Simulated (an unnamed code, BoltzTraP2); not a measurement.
## SnS: band edges, effective masses and transport

Aim: where do the bands of SnS have their extrema, how heavy are electrons and holes, and what Seebeck coefficient follows?

Calculated with the unnamed code; DFT PBEsol, scalar-relativistic, plane waves, PAW.

The experiments to compare with:

“Linear dichroism of the optical properties of SnS and SnSe van der Waals crystals” (2024, arxiv:2409.17412) reports for SnS, orthorhombic (GeS-type, Pnma), by optical absorption (exfoliated Bridgman single crystal, 300 K): band gap (fundamental indirect gap at room temperature) 1.09 eV [room-temperature indirect absorption onset from Tauc extrapolation; 1.16 eV at 20 K].

### 1. The starting structure

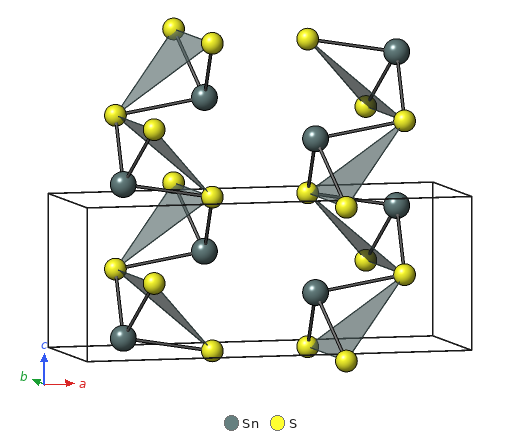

The starting structure, seen slightly off an axis (tin teal, sulfur yellow). 1×1×2 cells are drawn. Some periodic images of atoms are drawn too.

### 2. A first look on a coarse mesh

A cheap first run: it tells metal from semiconductor and sets the mesh and the occupations of what follows.

input.yaml reads:

```yaml
crystal:
  lattice:
    - [11.2, 0.0, 0.0]
    - [0.0, 3.987, 0.0]
    - [0.0, 0.0, 4.334]
  atoms:
    - { symbol: Sn, position: [0.1194, 0.25, 0.1198] }
    - { symbol: Sn, position: [0.3806, 0.75, 0.6198] }
    - { symbol: Sn, position: [0.6194, 0.25, 0.3802] }
    - { symbol: Sn, position: [0.8806, 0.75, 0.8802] }
    - { symbol: S, position: [0.8508, 0.25, 0.4793] }
    - { symbol: S, position: [0.6492, 0.75, 0.9793] }
    - { symbol: S, position: [0.3508, 0.25, 0.0207] }
    - { symbol: S, position: [0.1492, 0.75, 0.5207] }
kpoints:
  mp_grid: { grid: [2, 4, 4] }
hamiltonian:
  xc: pbesol
scf:
  occupations: { method: gaussian, width: 0.05 }
output:
  forces: true
  stress: true
  eigenvalues: true
```

Run with:

```bash
$ dft run input.yaml --threads 4 --pin off --max-ram 9216MiB --backend cpu --events-out ev --progress --plain --runs-dir out
```

Numbers of over 12 decimals in the logs are rounded to 6 here.

What it wrote:

```text
Engine: dft, aarch64-unknown-linux-gnu
Pseudopotentials: kind: paw
Pseudopotential: Sn, paw, valence charge 14, recommended cutoff 420 eV (normal), Sn.paw
Pseudopotential: S, paw, valence charge 6, recommended cutoff 420 eV (normal), S.paw
Functional definition: PBEsol
  exchange = pbesol_x
  correlation = pbesol_c
Crystal: 8 atoms, lattice volume = 193.532 Å³
Basis set: ecut = 420 eV, 3783 PW (Γ), exchange–correlation on 150×54×60 points (8 copies of the dense FFT grid, shifted against one another)
Bands: 48, of which v1, the nominal top of the filled ones, is band 40 counted from 1 (39 counted from 0)
Symmetry: 8 space group operations
Space group: Pnma (ITA 62), of the structure as read, at distance tolerance 5.8e-5 Å
k-points: 18 of 32
Non-local potential: Sn, projectors of the file, l = 0: 2, l = 1: 2, l = 2: 2, l = 3: 2
Non-local potential: S, projectors of the file, l = 0: 2, l = 1: 2, l = 2: 2
PAW form: soft (Blöchl's): semilocal exchange-correlation on the pseudo side does not see the compensation charge
PAW frozen core: Sn, regenerated for the run's functional, and the local potential with it (the file was generated under x = pbe(κ = 0.804, μ = 0.219515), c = pbe(β = 0.066725))
PAW frozen core: S, regenerated for the run's functional, and the local potential with it (the file was generated under x = pbe(κ = 0.804, μ = 0.219515), c = pbe(β = 0.066725))
PAW one-centre angular grid: Sn, 590 points (default); XC on 64 Gauss nodes
PAW one-centre angular grid: S, 110 points (default); XC on 64 Gauss nodes
Initial density: superposition of atomic densities (neutral atoms: chi_scale 0, normalization atom), corrected by the library's trained network
Initial wavefunctions: pseudopotential atomic-orbital guess
Functional: x = pbesol(κ = 0.804, μ = 0.123457), c = pbesol(β = 0.046)
SCF iter   1: F=—  HF=-27342.606546 eV  |F-HF|=—  |Δ(HF+E_count)|=         —  Δρ=5.65e-3  dr2=1.16e-1  ethr=1.77e-3  ⟨swp⟩=7.3  Hψ=3606  notcnv=0  defer=1
preconditioner: auto → Resta (q_TF=auto, 2.355 Å⁻¹)  ε∞=3.2  [insulator: Δε(μ)=0.878 eV  Ē_g=16.132 eV  σ=0.050 eV  W_gap=1.00  n_scr=48 (ndim 8)  ℏωp=23.9 eV  f_vac=0.000  D(μ)=0.00/eV (n_scr^D=0)  ε∞_Penn≈3.2]
SCF iter   2: F=—  HF=-27342.572829 eV  |F-HF|=—  |Δ(HF+E_count)|=   3.37e-2  Δρ=1.62e-3  dr2=5.20e-3  ethr=1.45e-4  ⟨swp⟩=2.1  Hψ=1290  notcnv=0  defer=51
SCF iter   3: F=—  HF=-27342.571566 eV  |F-HF|=—  |Δ(HF+E_count)|=   1.26e-3  Δρ=6.02e-4  dr2=6.29e-4  ethr=6.50e-6  ⟨swp⟩=2.1  Hψ=1417  notcnv=0  defer=33
automatic band count: iteration 3 solves 47 bands in place of 48: the levels show a gap, and the empty bands left out lie too high to hold charge; the band table lists the bands solved (type scf.n_extra_bands for more)
SCF iter   4: F=—  HF=-27342.571587 eV  |F-HF|=—  |Δ(HF+E_count)|=   2.04e-5  Δρ=1.92e-4  dr2=7.16e-5  ethr=7.86e-7  ⟨swp⟩=1.3  Hψ=913  notcnv=0  defer=33
SCF iter   5: F=—  HF=-27342.571540 eV  |F-HF|=—  |Δ(HF+E_count)|=   4.67e-5  Δρ=2.90e-5  dr2=1.52e-6  ethr=8.95e-8  ⟨swp⟩=2.4  Hψ=1142  notcnv=0  defer=33
SCF iter   6: F=—  HF=-27342.571541 eV  |F-HF|=—  |Δ(HF+E_count)|=   9.68e-7  Δρ=6.77e-6  dr2=1.12e-7  ethr=1.25e-10  ⟨swp⟩=10.6  Hψ=4340  notcnv=0
SCF iter   7: F=-27342.571541 eV  HF=-27342.571541 eV  |F-HF|=2.47e-9  |Δ(HF+E_count)|=   1.62e-8  Δρ=1.93e-6  dr2=7.27e-9  ethr=1.25e-10  ⟨swp⟩=5.0  Hψ=2854  notcnv=0
SCF 1 converged in 7 iterations: F = -27342.571541 eV  dr2 = 7.27e-9
  greatest PAW one-centre occupation: 0.992 electrons in one spin orbital (limit 2), on the Sn atom at site 3 (counted from 0), in its partial waves of l = 2
SCF converged after 7 iterations
Free energy (F): -27342.571541 eV
Harris-Foulkes:  -27342.571541 eV  (|F-HF|=2.47e-9)
Internal energy: -27342.571541 eV  (E = F + TS)
E sigma→0 (E₀):  -27342.571541 eV
Fermi energy:    8.555567 eV
--- Per-component energies (eV) ---
  E_band       = -411.493715
  E_kinetic    = 1168.039368
  E_local      = -4305.213429  (includes V_loc(G=0)·N_el)
  E_nonlocal   = -8.282588
  E_hartree    = 2447.043715
  E_xc         = -1903.139968
  E_vxc        = -738.103463  (∫ρ·V_xc dr)
  E_paw        = -18586.935148  (= ΣΔE_a)
  E_vpaw       = -1422.022910  (= ΣTr[D̂ρ^β])
  E_aug_tail   = 0.000005  (compensation charges beyond the density's cutoff)
  E_ewald      = -6155.470652
  E_core_change = 1.387156  (= ΣΔE_core)
  E_smearing   = -0.000000  (= −TS)
  E_closure    = 0.000000  (closes the sum)
  Σ components = -27342.571541   (vs F -27342.571541, Δ=0.00e0)
--- Forces (eV/Å), atoms counted from 1 ---
  atom   1  Sn     0.00099878     0.00000000    -0.00981273
  atom   2  Sn    -0.00099878     0.00000000    -0.00981273
  atom   3  Sn     0.00099878     0.00000000     0.00981273
  atom   4  Sn    -0.00099878     0.00000000     0.00981273
  atom   5  S      0.07246456     0.00000000    -0.01268256
  atom   6  S     -0.07246456     0.00000000    -0.01268256
  atom   7  S      0.07246456     0.00000000     0.01268256
  atom   8  S     -0.07246456     0.00000000     0.01268256
  max |Σ_I F_I| component: 6.94e-18 eV/Å
--- Stress (GPa, compression-positive) ---
       -0.350751       0.000000       0.000000
        0.000000      -0.749522       0.000000
        0.000000       0.000000      -1.266681
  P = ⅓ Tr σ = -0.7890 GPa (-7.890 kbar)
--- Band table (eV; the first three rows and the last of 18) ---
  k-point 0: bands = [... 36 lower, 6.2574, 6.9514, 7.3610, 7.6204, 9.0214, 10.9869, 11.0308, 11.1349, ... 3 higher]
  k-point 1: bands = [... 36 lower, 6.7925, 6.9982, 7.5786, 7.8714, 9.4851, 9.5780, 10.5748, 10.7132, ... 3 higher]
  k-point 2: bands = [... 36 lower, 7.1548, 7.1548, 8.0414, 8.0414, 9.5922, 9.5922, 10.0916, 10.0916, ... 3 higher]
  k-point 17: bands = [... 36 lower, 6.4928, 6.4928, 6.4928, 6.4928, 10.7319, 10.7319, 10.7319, 10.7319, ... 3 higher]
```

It took 6.2 s on 4 threads of Arm Neoverse N1, shared host; peak memory 0.58 GiB; 22 s of CPU time.

A gap read on the k-mesh alone can miss the band edges.

Numbers from this step:

| Item | Value |
| --- | --- |
| free energy | -27342.5715 eV |
| pressure | -0.7890 GPa |
| energy per atom | -3417.8214 eV |
| volume per atom | 24.19 Å³ |
| VBM k | -0.5, 0, -0.5 |
| CBM k | 0, 0, 0 |
| gap on the ground-state mesh | 0.9335 eV |
| direct gap on the ground-state mesh | 1.351 eV |

Force by atom:

| atom | x (eV/Å) | y (eV/Å) | z (eV/Å) | size |
| --- | --- | --- | --- | --- |
| Sn1 | 0.0010 | 0.0000 | -0.0098 | 0.0099 |
| Sn2 | -0.0010 | 0.0000 | -0.0098 | 0.0099 |
| Sn3 | 0.0010 | 0.0000 | 0.0098 | 0.0099 |
| Sn4 | -0.0010 | 0.0000 | 0.0098 | 0.0099 |
| S5 | 0.0725 | 0.0000 | -0.0127 | 0.0736 |
| S6 | -0.0725 | 0.0000 | -0.0127 | 0.0736 |
| S7 | 0.0725 | 0.0000 | 0.0127 | 0.0736 |
| S8 | -0.0725 | 0.0000 | 0.0127 | 0.0736 |

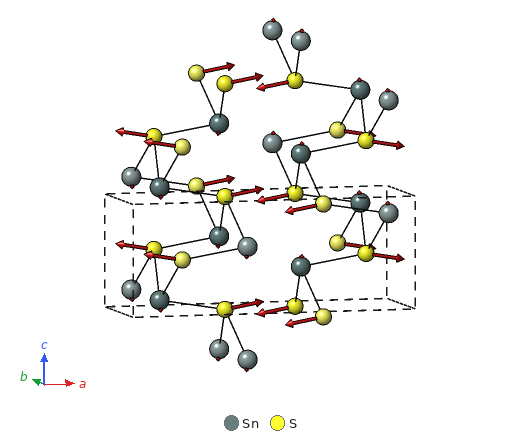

Force as arrows, the longest 0.0736 eV/Å. 1×1×2 cells are drawn. Some periodic images of atoms are drawn too.

The cell starts near rest (-0.8 GPa), and the mesh shows a gap of 0.93 eV.

### 3. Run at the given cell

The cell keeps its given size, so that the results do not carry the functional's error in volume. The ions relax in it.

input.yaml, the sections that differ from step 2:

```yaml
kpoints:
  mp_grid: { grid: [4, 8, 6] }
scf:
  occupations: { method: gaussian, width: 0.02 }
output:
  forces: true
  stress: true
  eigenvalues: true
  populations: true
  write_density: true
  write_potential: true
  elf: true
  volumetric_format: npy
relax:
  adjacent_minimum: "off"
  f_tol: 0.001
  max_steps: 60
# crystal, hamiltonian: as in step 2
```

What it wrote:

```text
Warning: output.stress: scf.convergence.dr2_threshold = 1e-9 eV (the default of a walk held to its f_tol) is looser than the 8e-10 eV advised for a printed stress (1e-10 eV for each atom of the cell: 8). What an SCF threshold leaves in a stress goes as its square root, and in the free energy as the threshold itself, and one threshold admits the most on a small cell: [figures from the program's tests cut] Every solve  [...]
[...]
Crystal: 8 atoms, lattice volume = 193.532 Å³
Basis set: ecut = 420 eV, 3783 PW (Γ), exchange–correlation on 150×54×60 points (8 copies of the dense FFT grid, shifted against one another)
Bands: 48, of which v1, the nominal top of the filled ones, is band 40 counted from 1 (39 counted from 0)
Symmetry: 8 space group operations
[...]
k-points: 60 of 192
[...]
SCF iter   1: F=—  HF=-27342.593238 eV  |F-HF|=—  |Δ(HF+E_count)|=         —  Δρ=5.62e-3  dr2=1.16e-1  ethr=1.77e-3  ⟨swp⟩=7.5  Hψ=12107  notcnv=0  defer=2
[...]
SCF iter   6: F=-27342.558017 eV  HF=-27342.558017 eV  |F-HF|=2.02e-8  |Δ(HF+E_count)|=   8.49e-7  Δρ=5.76e-6  dr2=6.12e-8  ethr=1.25e-10  ⟨swp⟩=15.4  Hψ=23726  notcnv=0
SCF 1 converged in 6 iterations: F = -27342.558017 eV  dr2 = 6.12e-8
[...]
relax step   1: F+E_penalty+E_count = -27342.55801741 eV  Δ(F+E_penalty+E_count) = +0.000e0 eV  max|allowed force component| = 6.258e-2 eV/Å  Δτ_max = 0.0000 Å  (6 SCF iters, dr2 threshold 1.00e-7 eV, accepted)
[...]
iter 1 solved again at ethr=5.17e-6 eV; its pass at ethr=3.10e-3 eV (dr2=4.13e-3 eV) is discarded
[...]
SCF iter   5: F=-27342.559338 eV  HF=-27342.559338 eV  |F-HF|=7.21e-8  |Δ(HF+E_count)|=   2.68e-7  Δρ=7.59e-6  dr2=1.56e-7  ethr=3.06e-10  ⟨swp⟩=17.1  Hψ=24273  notcnv=0
SCF 2 converged in 5 iterations: F = -27342.559338 eV  dr2 = 1.56e-7
relax step   2: F+E_penalty+E_count = -27342.55933800 eV  Δ(F+E_penalty+E_count) = -1.321e-3 eV  max|allowed force component| = 1.790e-2 eV/Å  Δτ_max = 0.0445 Å  (5 SCF iters, dr2 threshold 2.45e-7 eV, accepted)
SCF iter   1: F=—  HF=-27342.560478 eV  |F-HF|=—  |Δ(HF+E_count)|=         —  Δρ=1.41e-3  dr2=2.44e-3  ethr=3.90e-5  ⟨swp⟩=6.2  Hψ=8718  notcnv=0  defer=176
[...]
SCF iter   6: F=-27342.560152 eV  HF=-27342.560152 eV  |F-HF|=3.17e-10  |Δ(HF+E_count)|=   6.90e-9  Δρ=1.75e-6  dr2=6.39e-9  ethr=2.50e-11  ⟨swp⟩=15.7  Hψ=19884  notcnv=0
SCF 3 converged in 6 iterations: F = -27342.560152 eV  dr2 = 6.39e-9
[...]
relax step   3: F+E_penalty+E_count = -27342.56015189 eV  Δ(F+E_penalty+E_count) = -8.139e-4 eV  max|allowed force component| = 1.846e-2 eV/Å  Δτ_max = 0.0320 Å  (6 SCF iters, dr2 threshold 2.00e-8 eV, accepted)
[...]
relax step   4: F+E_penalty+E_count = -27342.56053155 eV  Δ(F+E_penalty+E_count) = -3.797e-4 eV  max|allowed force component| = 2.686e-3 eV/Å  Δτ_max = 0.0103 Å  (5 SCF iters, dr2 threshold 2.79e-8 eV, accepted)
[...]
relax step   5: F+E_penalty+E_count = -27342.56053597 eV  Δ(F+E_penalty+E_count) = -4.416e-6 eV  max|allowed force component| = 2.719e-3 eV/Å  Δτ_max = 0.0034 Å  (5 SCF iters, accepted)
SCF iter   1: F=—  HF=-27342.560547 eV  |F-HF|=—  |Δ(HF+E_count)|=         —  Δρ=3.67e-5  dr2=1.55e-6  ethr=1.72e-8  ⟨swp⟩=3.0  Hψ=7487  notcnv=0  defer=169
[...]
SCF iter   5: F=-27342.560541 eV  HF=-27342.560541 eV  |F-HF|=1.82e-11  |Δ(HF+E_count)|=  1.56e-10  Δρ=2.10e-7  dr2=8.84e-11  ethr=1.25e-12  ⟨swp⟩=10.9  Hψ=16101  notcnv=0
SCF 6 converged in 5 iterations: F = -27342.560541 eV  dr2 = 8.84e-11
relax step   6: F+E_penalty+E_count = -27342.56054109 eV  Δ(F+E_penalty+E_count) = -5.122e-6 eV  max|allowed force component| = 1.126e-4 eV/Å  Δτ_max = 0.0011 Å  (5 SCF iters, accepted)
SCF converged after 5 iterations
Free energy (F): -27342.560541 eV
[...]
Internal energy: -27342.560541 eV  (E = F + TS)
E sigma→0 (E₀):  -27342.560541 eV
Fermi energy:    8.553535 eV
[...]
--- Forces (eV/Å), atoms counted from 1 ---
  atom   1  Sn     0.00011262     0.00000000    -0.00007270
  atom   2  Sn    -0.00011262     0.00000000    -0.00007270
  atom   3  Sn     0.00011262     0.00000000     0.00007270
  atom   4  Sn    -0.00011262     0.00000000     0.00007270
  atom   5  S      0.00000927     0.00000000     0.00007685
  atom   6  S     -0.00000927     0.00000000     0.00007685
  atom   7  S      0.00000927     0.00000000    -0.00007685
  atom   8  S     -0.00000927     0.00000000    -0.00007685
  max |Σ_I F_I| component: 4.34e-19 eV/Å
--- Stress (GPa, compression-positive) ---
       -1.069007       0.000000       0.000000
        0.000000      -1.014283       0.000000
        0.000000       0.000000      -1.149690
  P = ⅓ Tr σ = -1.0777 GPa (-10.777 kbar)
--- Band table (eV; the first three rows and the last of 60) ---
  k-point 0: bands = [... 36 lower, 6.2657, 6.9483, 7.3417, 7.5686, 9.0232, 11.0374, 11.0725, 11.1375, ... 4 higher]
  k-point 1: bands = [... 36 lower, 6.3721, 7.0394, 7.4703, 7.5833, 9.1674, 10.1980, 11.1318, 11.1979, ... 4 higher]
  k-point 2: bands = [... 36 lower, 6.7733, 7.5477, 7.6271, 8.0624, 9.2443, 9.8459, 9.9595, 10.3391, ... 4 higher]
  k-point 59: bands = [... 36 lower, 6.4819, 6.4819, 6.4819, 6.4819, 10.7375, 10.7375, 10.7375, 10.7375, ... 4 higher]
--- Relaxed structure (6 steps of the walk, 6 accepted, 0 SCFs on fresh bases) ---
  F+E_penalty+E_count = -27342.56054109 eV   max|allowed force component| = 1.126e-4 eV/Å
  atoms:
    - { symbol: Sn, position: [0.119365, 0.25, 0.121418] }
    - { symbol: Sn, position: [0.380635, 0.75, 0.621418] }
    - { symbol: Sn, position: [0.619365, 0.25, 0.378582] }
    - { symbol: Sn, position: [0.880635, 0.75, 0.878582] }
    - { symbol: S, position: [0.852087, 0.25, 0.475339] }
    - { symbol: S, position: [0.647913, 0.75, 0.975339] }
    - { symbol: S, position: [0.352087, 0.25, 0.024661] }
    - { symbol: S, position: [0.147913, 0.75, 0.524661] }
--- Löwdin populations: 8 sites ---
  site symbol       q [e]
     0     Sn     13.5838
     1     Sn     13.5838
     2     Sn     13.5838
     3     Sn     13.5838
     4      S      6.3409
     5      S      6.3409
     6      S      6.3409
     7      S      6.3409
  spilling = 0.003769 (of n_electrons = 80.000000)
```

It took 1.7 min on 4 threads; peak memory 0.8 GiB; 6.7 min of CPU time.

Step by step:

```csv
step,energy less that of the first step (eV),largest force component (eV/Å)
1,0.0000,0.0626
2,-0.0013,0.0179
3,-0.0021,0.0185
4,-0.0025,0.0027
5,-0.0025,0.0027
6,-0.0025,0.0001
```

The run keeps the 8 symmetry operations that it works with, so distortions that break them were not tested.

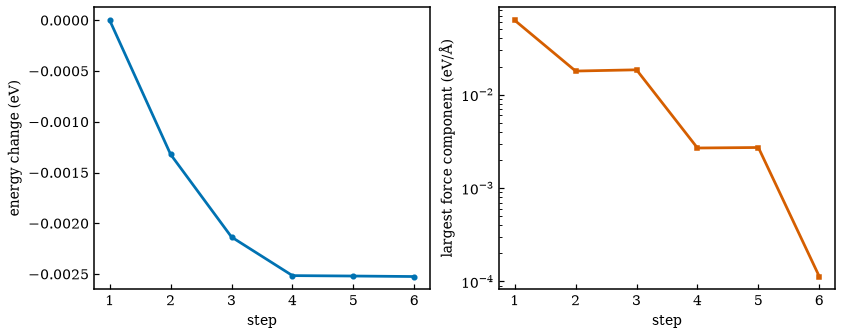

Energy and largest force along the relaxation.

The atoms that moved most (Å):

| atom | dx | dy | dz | length |
| --- | --- | --- | --- | --- |
| S7 | 0.014 | 0.000 | 0.017 | 0.022 |
| S6 | -0.014 | 0.000 | -0.017 | 0.022 |
| S8 | -0.014 | 0.000 | 0.017 | 0.022 |
| S5 | 0.014 | 0.000 | -0.017 | 0.022 |
| Sn2 | 0.000 | 0.000 | 0.007 | 0.007 |
| Sn4 | 0.000 | 0.000 | -0.007 | 0.007 |
| Sn1 | 0.000 | 0.000 | 0.007 | 0.007 |
| Sn3 | 0.000 | 0.000 | -0.007 | 0.007 |

Final coordinates:

```cif
data_structure
_symmetry_space_group_name_H-M 'P 1'
_symmetry_Int_Tables_number 1
_cell_length_a 11.2000
_cell_length_b 3.9870
_cell_length_c 4.3340
_cell_angle_alpha 90.000
_cell_angle_beta 90.000
_cell_angle_gamma 90.000
_cell_volume 193.53
loop_
_atom_site_label
_atom_site_type_symbol
_atom_site_fract_x
_atom_site_fract_y
_atom_site_fract_z
_atom_site_occupancy
Sn1 Sn 0.11936 0.25000 0.12142 1
Sn2 Sn 0.38064 0.75000 0.62142 1
Sn3 Sn 0.61936 0.25000 0.37858 1
Sn4 Sn 0.88064 0.75000 0.87858 1
S5 S 0.85209 0.25000 0.47534 1
S6 S 0.64791 0.75000 0.97534 1
S7 S 0.35209 0.25000 0.02466 1
S8 S 0.14791 0.75000 0.52466 1
```

This step gave:

- free energy: -27342.5605 eV
- pressure: -1.078 GPa
- energy per atom: -3417.8201 eV
- CBM k: 0, 0.375, 0
- gap on the ground-state mesh: 0.9084 eV
- direct gap on the ground-state mesh: 1.182 eV

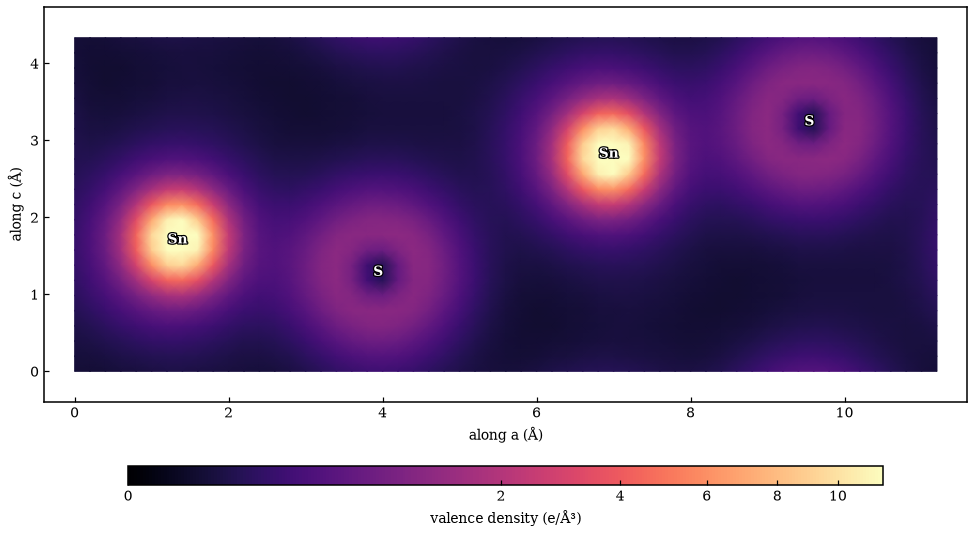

Valence density in the ac plane at fractional y = 0.250, with atoms of Sn and S within 0.2 Å of it. It is the smooth field of the valence electrons, not physical close to the nuclei. The map starts off the cell's origin, so that atoms lie inside it. The colour scale is stretched toward low values.

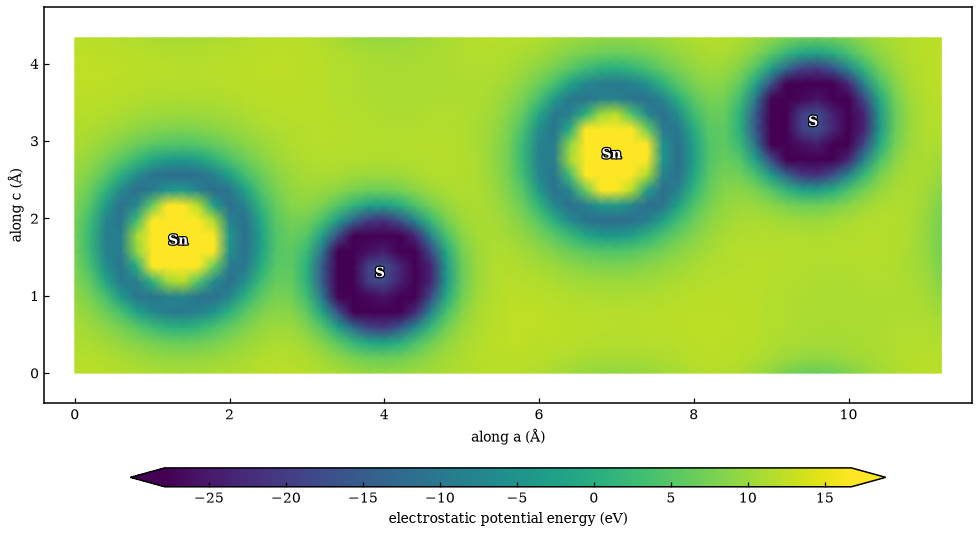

Electrostatic potential energy in the ac plane at fractional y = 0.250, with atoms of Sn and S within 0.2 Å of it. With pseudopotentials it is smooth inside the atoms' cores, unlike the true potential. The map starts off the cell's origin, so that atoms lie inside it.

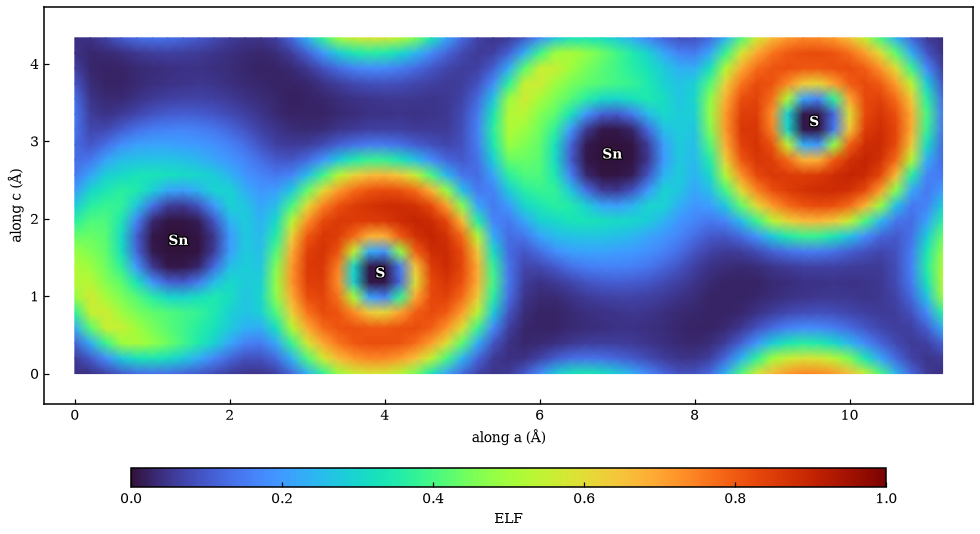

ELF in the ac plane at fractional y = 0.250, with atoms of Sn and S within 0.2 Å of it. It is the smooth field of the valence electrons, not physical close to the nuclei. The map starts off the cell's origin, so that atoms lie inside it.

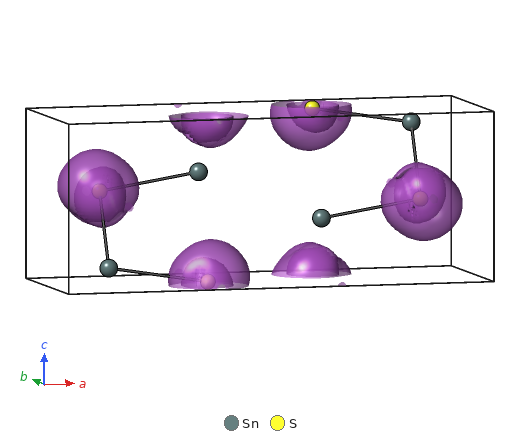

Surface of ELF = 0.82.

The relaxation ends 0.3 meV an atom lower, with a largest force component of 1.1e-4 eV/Å.

(Continued in part 2 of 4.)

[Launcher and loader lines and one remark on files are left out of these logs.]

[Logs are printed without paths, hosts, clocks, repeated set-up lines and the standing remarks that a program may print on its own settings, such as how far it seeks lower states.]

[Hosts, paths, dates, database ids (printed as entryN), source tags and the programs' standing remarks are cut or masked in the printed files.]
